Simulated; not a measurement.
# BaTe: band edges against volume, part 2 of 3

Aim: follow the gap, extrema and masses of BaTe with volume. The cell was relaxed beforehand at this level; its volume lies 11.1 % over that of the starting entry.

DFT PBE, scalar-relativistic, plane waves, PAW.

So far, gap on the ground-state mesh (eV): step 2 (tighter thresholds) 1.66; step 3 (another volume, V/V0 1.06) 1.75; step 5 (effective masses, V/V0 1.06) 1.75.

The database entry behind the starting cell differs from later determinations by our own check (about 2.5 % short), so it need not match the best structure at ambient conditions.

## (6) Another volume, V/V0 1.03

The next volume of the series.

The cell differs from the one that the last finished run ended in (a 5.093 → 5.045 Å, b 5.093 → 5.045 Å, c 5.093 → 5.045 Å).

File input.yaml:

```yaml
crystal:
  lattice:
    - [0.0, 3.5672310511, 3.5672310511]
    - [3.5672310511, 0.0, 3.5672310511]
    - [3.5672310511, 3.5672310511, 0.0]
  atoms:
    - { symbol: Ba, position: [0.0, 0.0, 0.0] }
    - { symbol: Te, position: [0.5, 0.5, 0.5] }
kpoints:
  mp_grid: { grid: [8, 8, 8] }
hamiltonian:
  xc: pbe
scf:
  occupations: { method: gaussian, width: 0.02 }
output:
  forces: true
  stress: true
  eigenvalues: true
```

Started as:

```
$ dft run input.yaml --threads 4 --pin off --max-ram 8192MiB --backend cpu --events-out ev --progress --plain --runs-dir out
```

Numbers of over 12 decimals in the logs are rounded to 6 here.

Output:

```text
[...]
Crystal: 2 atoms, lattice volume = 90.787 Å³
Basis set: ecut = 420 eV, 1807 PW (Γ), exchange–correlation on 72×72×72 points (8 copies of the dense FFT grid, shifted against one another)
Bands: 17, of which v1, the nominal top of the filled ones, is band 13 counted from 1 (12 counted from 0)
Symmetry: 48 space group operations
[...]
k-points: 29 of 512
[...]
P = ⅓ Tr σ = -0.7928 GPa (-7.928 kbar)
--- Band table (eV; the first three rows and the last of 29) ---
  k-point 0: bands = [... 9 lower, -3.5548, 5.8194, 5.8194, 5.8194, 8.5756, 8.8474, 8.8474, 8.8474]
  k-point 1: bands = [... 9 lower, -3.4656, 5.3555, 5.6261, 5.6261, 8.8033, 9.0232, 9.0232, 9.2497]
  k-point 2: bands = [... 9 lower, -3.2564, 4.5830, 5.2551, 5.2551, 8.9579, 9.4952, 9.4952, 10.4256]
  k-point 28: bands = [... 9 lower, -3.2134, 4.6865, 4.9610, 4.9610, 9.3287, 9.3287, 10.5358, 10.7888]
[key lines of the parts left out:]
SCF converged after 6 iterations
Free energy (F): -12933.131336 eV
Fermi energy:    6.673194 eV
```

Wall time 1.3 s (4 threads of Intel Xeon Platinum 8488C (Sapphire Rapids), shared host); peak memory 0.52 GiB; 3.7 s of CPU time.

The run ends at a pressure of -0.79 GPa.

## (7) Band mesh and path, V/V0 1.03

input.yaml, the sections that differ from step 6:

```yaml
kpoints:
  mp_grid: { grid: [8, 8, 8] }
  band_path:
    path:
      - [[0.0, 0.0, 0.0], [0.5, 0.0, 0.5], [0.625, 0.25, 0.625]]
      - [[0.375, 0.375, 0.75], [0.0, 0.0, 0.0], [0.5, 0.5, 0.5], [0.5, 0.25, 0.75], [0.5, 0.0, 0.5]]
    npoints: 8
scf:
  occupations: { method: gaussian, width: 0.01 }
  n_extra_bands: 8
output:
  eigenvalues: true
  boltztrap: { nscf_kmesh: [12, 12, 12] }
checkpoint:
  read: start.run
  write: ck
  compress: false
  write_wavefunctions: false
  write_every: 100000
# crystal, hamiltonian: as in step 6
```

Output:

```text
[...]
Crystal: 2 atoms, lattice volume = 90.787 Å³
Basis set: ecut = 420 eV, 1807 PW (Γ)
Bands: 21, of which v1, the nominal top of the filled ones, is band 13 counted from 1 (12 counted from 0)
Symmetry: 48 space group operations
[...]
k-points: 29 of 512
[...]
--- Band table (eV; the first three rows and the last of 29) ---
  k-point 0: bands = [... 9 lower, -3.5550, 5.8192, 5.8192, 5.8192, 8.5755, 8.8474, 8.8474, 8.8474, ... 4 higher]
  k-point 1: bands = [... 9 lower, -3.4658, 5.3553, 5.6259, 5.6259, 8.8033, 9.0233, 9.0233, 9.2496, ... 4 higher]
  k-point 2: bands = [... 9 lower, -3.2566, 4.5829, 5.2549, 5.2549, 8.9579, 9.4952, 9.4952, 10.4256, ... 4 higher]
  k-point 28: bands = [... 9 lower, -3.2136, 4.6864, 4.9609, 4.9609, 9.3288, 9.3288, 10.5358, 10.7888, ... 4 higher]
[key lines of the parts left out:]
SCF converged after 3 iterations
Free energy (F): -12933.131348 eV
Fermi energy:    6.673120 eV
```

Wall time 3.1 s (4 threads); peak memory 0.54 GiB; 10 s of CPU time.

## (8) Effective masses, V/V0 1.03

input.yaml, the sections that differ from step 7:

```yaml
kpoints:
  mp_grid: { grid: [8, 8, 8] }
output:
  eigenvalues: true
  eigenstates:
    kpoints:
      - [0.0, -0.5, -0.5]
      - [0.0, -0.49545806, -0.49545806]
      - [0.00454194, -0.5, -0.49545806]
      - [0.00454194, -0.49545806, -0.5]
      - [0.003211636, -0.496788364, -0.493576727]
      - [-0.003211636, -0.496788364, -0.5]
      - [0.003211636, -0.493576727, -0.496788364]
      - [-0.003211636, -0.5, -0.496788364]
      [... 98 more points cut here ...]
# crystal, hamiltonian, scf, checkpoint: as in step 7
```

Output:

```text
[...]
Crystal: 2 atoms, lattice volume = 90.787 Å³
Basis set: ecut = 420 eV, 1807 PW (Γ)
Bands: 21, of which v1, the nominal top of the filled ones, is band 13 counted from 1 (12 counted from 0)
Symmetry: 48 space group operations
[...]
k-points: 29 of 512
[...]
--- Band table (eV; the first three rows and the last of 29) ---
  k-point 0: bands = [... 9 lower, -3.5550, 5.8192, 5.8192, 5.8192, 8.5755, 8.8474, 8.8474, 8.8474, ... 4 higher]
  k-point 1: bands = [... 9 lower, -3.4658, 5.3553, 5.6259, 5.6259, 8.8033, 9.0233, 9.0233, 9.2496, ... 4 higher]
  k-point 2: bands = [... 9 lower, -3.2566, 4.5829, 5.2549, 5.2549, 8.9579, 9.4952, 9.4952, 10.4256, ... 4 higher]
  k-point 28: bands = [... 9 lower, -3.2136, 4.6864, 4.9609, 4.9609, 9.3288, 9.3288, 10.5358, 10.7888, ... 4 higher]
[key lines of the parts left out:]
SCF converged after 3 iterations
Free energy (F): -12933.131348 eV
Fermi energy:    6.673120 eV
```

Run time: 3.1 s. Hardware: 4 threads; peak memory 0.53 GiB.

At V/V0 = 1.03 the gap is 1.71 eV, from Γ to X, against 1.75 eV (Γ to X) at 1.06.

## (9) Another volume, V/V0 0.97

The next volume of the series.

The cell differs from the one that the last finished run ended in (a 5.045 → 4.945 Å, b 5.045 → 4.945 Å, c 5.045 → 4.945 Å).

File input.yaml:

```yaml
crystal:
  lattice:
    - [0.0, 3.4965741529, 3.4965741529]
    - [3.4965741529, 0.0, 3.4965741529]
    - [3.4965741529, 3.4965741529, 0.0]
  atoms:
    - { symbol: Ba, position: [0.0, 0.0, 0.0] }
    - { symbol: Te, position: [0.5, 0.5, 0.5] }
kpoints:
  mp_grid: { grid: [8, 8, 8] }
hamiltonian:
  xc: pbe
scf:
  occupations: { method: gaussian, width: 0.02 }
output:
  forces: true
  stress: true
  eigenvalues: true
```

Output:

```text
[...]
Crystal: 2 atoms, lattice volume = 85.498 Å³
Basis set: ecut = 420 eV, 1687 PW (Γ), exchange–correlation on 72×72×72 points (8 copies of the dense FFT grid, shifted against one another)
Bands: 17, of which v1, the nominal top of the filled ones, is band 13 counted from 1 (12 counted from 0)
Symmetry: 48 space group operations
[...]
k-points: 29 of 512
[...]
P = ⅓ Tr σ = 0.9310 GPa (9.310 kbar)
--- Band table (eV; the first three rows and the last of 29) ---
  k-point 0: bands = [... 9 lower, -3.0743, 6.4194, 6.4194, 6.4194, 9.4133, 9.4292, 9.4292, 9.4292]
  k-point 1: bands = [... 9 lower, -2.9578, 5.9254, 6.2005, 6.2005, 9.4285, 9.6177, 9.6177, 10.0742]
  k-point 2: bands = [... 9 lower, -2.6913, 5.0972, 5.7876, 5.7876, 9.5769, 10.1233, 10.1233, 11.3189]
  k-point 28: bands = [... 9 lower, -2.6618, 5.1886, 5.5324, 5.5324, 9.9533, 9.9533, 11.3223, 11.6288]
[key lines of the parts left out:]
SCF converged after 6 iterations
Free energy (F): -12933.130578 eV
Fermi energy:    7.217404 eV
```

Wall time 1.2 s (4 threads); peak memory 0.53 GiB.

The run ends at a pressure of 0.93 GPa.

## (10) Bands over the whole zone, V/V0 0.97

input.yaml, the sections that differ from step 9:

```yaml
kpoints:
  mp_grid: { grid: [8, 8, 8] }
  band_path:
    path:
      - [[0.0, 0.0, 0.0], [0.5, 0.0, 0.5], [0.625, 0.25, 0.625]]
      - [[0.375, 0.375, 0.75], [0.0, 0.0, 0.0], [0.5, 0.5, 0.5], [0.5, 0.25, 0.75], [0.5, 0.0, 0.5]]
    npoints: 8
scf:
  occupations: { method: gaussian, width: 0.01 }
  n_extra_bands: 8
output:
  eigenvalues: true
  boltztrap: { nscf_kmesh: [12, 12, 12] }
checkpoint:
  read: start.run
  write: ck
  compress: false
  write_wavefunctions: false
  write_every: 100000
# crystal, hamiltonian: as in step 9
```

Output:

```text
[...]
Crystal: 2 atoms, lattice volume = 85.498 Å³
Basis set: ecut = 420 eV, 1687 PW (Γ)
Bands: 21, of which v1, the nominal top of the filled ones, is band 13 counted from 1 (12 counted from 0)
Symmetry: 48 space group operations
[...]
k-points: 29 of 512
[...]
--- Band table (eV; the first three rows and the last of 29) ---
  k-point 0: bands = [... 9 lower, -3.0742, 6.4194, 6.4194, 6.4194, 9.4133, 9.4292, 9.4292, 9.4292, ... 4 higher]
  k-point 1: bands = [... 9 lower, -2.9578, 5.9254, 6.2005, 6.2005, 9.4285, 9.6177, 9.6177, 10.0742, ... 4 higher]
  k-point 2: bands = [... 9 lower, -2.6913, 5.0972, 5.7876, 5.7876, 9.5769, 10.1233, 10.1233, 11.3189, ... 4 higher]
  k-point 28: bands = [... 9 lower, -2.6618, 5.1886, 5.5324, 5.5324, 9.9533, 9.9533, 11.3223, 11.6288, ... 4 higher]
[key lines of the parts left out:]
SCF converged after 3 iterations
Free energy (F): -12933.130588 eV
Fermi energy:    7.217409 eV
```

Run time: 3.4 s. Hardware: 4 threads; peak memory 0.52 GiB; 11 s of CPU time.

## (11) Curvature at the band edges, V/V0 0.97

input.yaml, the sections that differ from step 10:

```yaml
kpoints:
  mp_grid: { grid: [8, 8, 8] }
output:
  eigenvalues: true
  eigenstates:
    kpoints:
      - [0.0, -0.5, -0.5]
      - [0.0, -0.495548024, -0.495548024]
      - [0.004451976, -0.5, -0.495548024]
      - [0.004451976, -0.495548024, -0.5]
      - [0.003148023, -0.496851977, -0.493703954]
      - [-0.003148023, -0.496851977, -0.5]
      - [0.003148023, -0.493703954, -0.496851977]
      - [-0.003148023, -0.5, -0.496851977]
      [... 98 more points cut here ...]
# crystal, hamiltonian, scf, checkpoint: as in step 10
```

Output:

```text
[...]
Crystal: 2 atoms, lattice volume = 85.498 Å³
Basis set: ecut = 420 eV, 1687 PW (Γ)
Bands: 21, of which v1, the nominal top of the filled ones, is band 13 counted from 1 (12 counted from 0)
Symmetry: 48 space group operations
[...]
k-points: 29 of 512
[...]
--- Band table (eV; the first three rows and the last of 29) ---
  k-point 0: bands = [... 9 lower, -3.0742, 6.4194, 6.4194, 6.4194, 9.4133, 9.4292, 9.4292, 9.4292, ... 4 higher]
  k-point 1: bands = [... 9 lower, -2.9578, 5.9254, 6.2005, 6.2005, 9.4285, 9.6177, 9.6177, 10.0742, ... 4 higher]
  k-point 2: bands = [... 9 lower, -2.6913, 5.0972, 5.7876, 5.7876, 9.5769, 10.1233, 10.1233, 11.3189, ... 4 higher]
  k-point 28: bands = [... 9 lower, -2.6618, 5.1886, 5.5324, 5.5324, 9.9533, 9.9533, 11.3223, 11.6288, ... 4 higher]
[key lines of the parts left out:]
SCF converged after 3 iterations
Free energy (F): -12933.130588 eV
Fermi energy:    7.217409 eV
```

Wall time 3.7 s (4 threads); peak memory 0.52 GiB; 13 s of CPU time.

At V/V0 = 0.97 the gap is 1.60 eV, from Γ to X, against 1.71 eV (Γ to X) at 1.03.

## (12) Another volume, V/V0 0.94

The next volume of the series.

The cell differs from the one that the last finished run ended in (a 4.945 → 4.893 Å, b 4.945 → 4.893 Å, c 4.945 → 4.893 Å).

File input.yaml:

```yaml
crystal:
  lattice:
    - [0.0, 3.4601488565, 3.4601488565]
    - [3.4601488565, 0.0, 3.4601488565]
    - [3.4601488565, 3.4601488565, 0.0]
  atoms:
    - { symbol: Ba, position: [0.0, 0.0, 0.0] }
    - { symbol: Te, position: [0.5, 0.5, 0.5] }
kpoints:
  mp_grid: { grid: [8, 8, 8] }
hamiltonian:
  xc: pbe
scf:
  occupations: { method: gaussian, width: 0.02 }
output:
  forces: true
  stress: true
  eigenvalues: true
```

Output:

```text
[...]
Crystal: 2 atoms, lattice volume = 82.854 Å³
Basis set: ecut = 420 eV, 1639 PW (Γ), exchange–correlation on 72×72×72 points (8 copies of the dense FFT grid, shifted against one another)
Bands: 17, of which v1, the nominal top of the filled ones, is band 13 counted from 1 (12 counted from 0)
Symmetry: 48 space group operations
[...]
k-points: 29 of 512
[...]
P = ⅓ Tr σ = 2.0260 GPa (20.260 kbar)
--- Band table (eV; the first three rows and the last of 29) ---
  k-point 0: bands = [... 9 lower, -2.8102, 6.7502, 6.7502, 6.7502, 9.7441, 9.7441, 9.7441, 9.8748]
  k-point 1: bands = [... 9 lower, -2.6760, 6.2397, 6.5165, 6.5165, 9.7578, 9.9395, 9.9395, 10.5375]
  k-point 2: bands = [... 9 lower, -2.3741, 5.3810, 6.0800, 6.0800, 9.9109, 10.4631, 10.4631, 11.8105]
  k-point 28: bands = [... 9 lower, -2.3548, 5.4649, 5.8507, 5.8507, 10.2920, 10.2920, 11.7510, 12.0868]
[key lines of the parts left out:]
SCF converged after 6 iterations
Free energy (F): -12933.106420 eV
Fermi energy:    7.515094 eV
```

The job ended after 1.4 s (4 threads; peak memory 0.53 GiB; 3.9 s of CPU time).

The run ends at a pressure of 2.03 GPa.

## (13) Band mesh and path, V/V0 0.94

input.yaml, the sections that differ from step 12:

```yaml
kpoints:
  mp_grid: { grid: [8, 8, 8] }
  band_path:
    path:
      - [[0.0, 0.0, 0.0], [0.5, 0.0, 0.5], [0.625, 0.25, 0.625]]
      - [[0.375, 0.375, 0.75], [0.0, 0.0, 0.0], [0.5, 0.5, 0.5], [0.5, 0.25, 0.75], [0.5, 0.0, 0.5]]
    npoints: 8
scf:
  occupations: { method: gaussian, width: 0.01 }
  n_extra_bands: 8
output:
  eigenvalues: true
  boltztrap: { nscf_kmesh: [12, 12, 12] }
checkpoint:
  read: start.run
  write: ck
  compress: false
  write_wavefunctions: false
  write_every: 100000
# crystal, hamiltonian: as in step 12
```

Output:

```text
[...]
Crystal: 2 atoms, lattice volume = 82.854 Å³
Basis set: ecut = 420 eV, 1639 PW (Γ)
Bands: 21, of which v1, the nominal top of the filled ones, is band 13 counted from 1 (12 counted from 0)
Symmetry: 48 space group operations
[...]
k-points: 29 of 512
[...]
--- Band table (eV; the first three rows and the last of 29) ---
  k-point 0: bands = [... 9 lower, -2.8102, 6.7502, 6.7502, 6.7502, 9.7441, 9.7441, 9.7441, 9.8748, ... 4 higher]
  k-point 1: bands = [... 9 lower, -2.6760, 6.2397, 6.5165, 6.5165, 9.7578, 9.9395, 9.9395, 10.5375, ... 4 higher]
  k-point 2: bands = [... 9 lower, -2.3741, 5.3810, 6.0800, 6.0800, 9.9109, 10.4631, 10.4631, 11.8105, ... 4 higher]
  k-point 28: bands = [... 9 lower, -2.3548, 5.4649, 5.8507, 5.8507, 10.2920, 10.2920, 11.7510, 12.0868, ... 4 higher]
[key lines of the parts left out:]
SCF converged after 3 iterations
Free energy (F): -12933.106428 eV
Fermi energy:    7.515097 eV
```

The job ended after 3.3 s (4 threads; peak memory 0.51 GiB).

Electronic bands along the path, in eV, zero at the Fermi level of the run; v1 is the highest filled band, c1 the lowest empty one:

| point | v3 | v2 | v1 | c1 | c2 | c3 | c4 |
| --- | --- | --- | --- | --- | --- | --- | --- |
| Γ | -0.77 | -0.77 | -0.77 | 2.23 | 2.23 | 2.23 | 2.36 |
| X | -1.83 | -1.11 | -1.11 | 0.77 | 3.81 | 4.12 | 5.08 |
| U | -2.02 | -1.77 | -1.52 | 1.83 | 4.32 | 4.53 | 4.61 |
| jump to K | -2.02 | -1.77 | -1.52 | 1.83 | 4.32 | 4.53 | 4.61 |
| Γ | -0.77 | -0.77 | -0.77 | 2.23 | 2.23 | 2.23 | 2.36 |
| L | -3.02 | -1.90 | -1.90 | 3.42 | 4.16 | 4.29 | 4.29 |
| W | -2.05 | -1.66 | -1.66 | 2.78 | 2.78 | 4.24 | 4.57 |
| X | -1.83 | -1.11 | -1.11 | 0.77 | 3.81 | 4.12 | 5.08 |

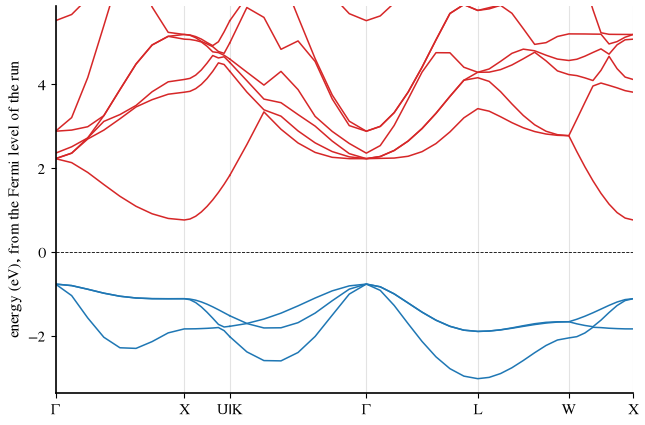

Electronic bands along the path; lines of filled and empty bands in two colours.

The path shows an indirect gap of 1.53 eV (valence top at Γ, conduction bottom at X). The least direct gap is 1.88 eV.

## (14) Effective masses, V/V0 0.94

input.yaml, the sections that differ from step 13:

```yaml
kpoints:
  mp_grid: { grid: [8, 8, 8] }
output:
  eigenvalues: true
  eigenstates:
    kpoints:
      - [0.0, -0.5, -0.5]
      - [0.0, -0.495594402, -0.495594402]
      - [0.004405598, -0.5, -0.495594402]
      - [0.004405598, -0.495594402, -0.5]
      - [0.003115228, -0.496884772, -0.493769543]
      - [-0.003115228, -0.496884772, -0.5]
      - [0.003115228, -0.493769543, -0.496884772]
      - [-0.003115228, -0.5, -0.496884772]
      [... 151 more points cut here ...]
# crystal, hamiltonian, scf, checkpoint: as in step 13
```

Output:

```text
[...]
Crystal: 2 atoms, lattice volume = 82.854 Å³
Basis set: ecut = 420 eV, 1639 PW (Γ)
Bands: 21, of which v1, the nominal top of the filled ones, is band 13 counted from 1 (12 counted from 0)
Symmetry: 48 space group operations
[...]
k-points: 29 of 512
[...]
--- Band table (eV; the first three rows and the last of 29) ---
  k-point 0: bands = [... 9 lower, -2.8102, 6.7502, 6.7502, 6.7502, 9.7441, 9.7441, 9.7441, 9.8748, ... 4 higher]
  k-point 1: bands = [... 9 lower, -2.6760, 6.2397, 6.5165, 6.5165, 9.7578, 9.9395, 9.9395, 10.5375, ... 4 higher]
  k-point 2: bands = [... 9 lower, -2.3741, 5.3810, 6.0800, 6.0800, 9.9109, 10.4631, 10.4631, 11.8105, ... 4 higher]
  k-point 28: bands = [... 9 lower, -2.3548, 5.4649, 5.8507, 5.8507, 10.2920, 10.2920, 11.7510, 12.0868, ... 4 higher]
[key lines of the parts left out:]
SCF converged after 3 iterations
Free energy (F): -12933.106428 eV
Fermi energy:    7.515097 eV
```

Elapsed: 4.1 s, on 4 threads; peak memory 0.52 GiB.

Principal masses from central differences at 0.008 and 0.03 1/Å; none where several bands meet, where no mass tensor could be fitted or where the gap at the point is too small for a parabola. Band extrema:

| band | point | k1 | k2 | k3 | valleys in the zone | degeneracy | E - E_VBM (eV) | direct gap there (eV) | m1 (m_e) | m2 (m_e) | m3 (m_e) | DOS mass of one valley (m_e) | conductivity mass (m_e) | non-parabolicity (1/eV) |
| --- | --- | --- | --- | --- | --- | --- | --- | --- | --- | --- | --- | --- | --- | --- |
| conduction | X | 0 | -0.5 | -0.5 | 3 | 1 | 1.53 | 1.879 | 0.264 | 0.264 | 1.31 | 0.45 | 0.359 | - |
| valence | Γ | 0 | 0 | 0 | 1 | 3 | 0 | 2.994 | - | - | - | - | - | - |
| valence | X | 0 | -0.5 | -0.5 | 3 | 2 | -0.3491 | 1.879 | - | - | - | - | - | - |

At V/V0 = 0.94 the gap is 1.53 eV, from Γ to X, against 1.60 eV (Γ to X) at 0.97.

## (15) Another volume, V/V0 0.9

The next volume of the series.

The cell differs from the one that the last finished run ended in (a 4.893 → 4.823 Å, b 4.893 → 4.823 Å, c 4.893 → 4.823 Å).

File input.yaml:

```yaml
crystal:
  lattice:
    - [0.0, 3.410355619, 3.410355619]
    - [3.410355619, 0.0, 3.410355619]
    - [3.410355619, 3.410355619, 0.0]
  atoms:
    - { symbol: Ba, position: [0.0, 0.0, 0.0] }
    - { symbol: Te, position: [0.5, 0.5, 0.5] }
kpoints:
  mp_grid: { grid: [8, 8, 8] }
hamiltonian:
  xc: pbe
scf:
  occupations: { method: gaussian, width: 0.02 }
output:
  forces: true
  stress: true
  eigenvalues: true
```

Output:

```text
[...]
Crystal: 2 atoms, lattice volume = 79.328 Å³
Basis set: ecut = 420 eV, 1471 PW (Γ), exchange–correlation on 72×72×72 points (8 copies of the dense FFT grid, shifted against one another)
Bands: 17, of which v1, the nominal top of the filled ones, is band 13 counted from 1 (12 counted from 0)
Symmetry: 48 space group operations
[...]
k-points: 29 of 512
[...]
--- Band table (eV; the first three rows and the last of 29) ---
  k-point 0: bands = [... 9 lower, -2.4297, 7.2278, 7.2278, 7.2278, 10.1924, 10.1924, 10.1924, 10.5407]
  k-point 1: bands = [... 9 lower, -2.2661, 6.6934, 6.9719, 6.9719, 10.2214, 10.3975, 10.3975, 11.2110]
  k-point 2: bands = [... 9 lower, -1.9088, 5.7914, 6.5005, 6.5005, 10.3855, 10.9464, 10.9464, 12.5189]
  k-point 28: bands = [... 9 lower, -1.9073, 5.8634, 6.3147, 6.3147, 10.7749, 10.7749, 12.3647, 12.7425]
[key lines of the parts left out:]
SCF converged after 6 iterations
Free energy (F): -12933.043091 eV
Fermi energy:    7.942322 eV
P = ⅓ Tr σ = 3.7939 GPa (37.939 kbar)
```

It took 1.1 s on 4 threads; peak memory 0.51 GiB; 3.1 s of CPU time.

The run ends at a pressure of 3.79 GPa.

(Part 2 of 3 ends here.)

[Launcher and loader lines and one remark on files are left out of these logs.]

[Logs are printed without paths, hosts, clocks, repeated set-up lines and the standing remarks that a program may print on its own settings, such as how far it seeks lower states.]

[Hosts, paths, dates, database ids (printed as entryN), source tags and the programs' standing remarks are cut or masked in the printed files.]
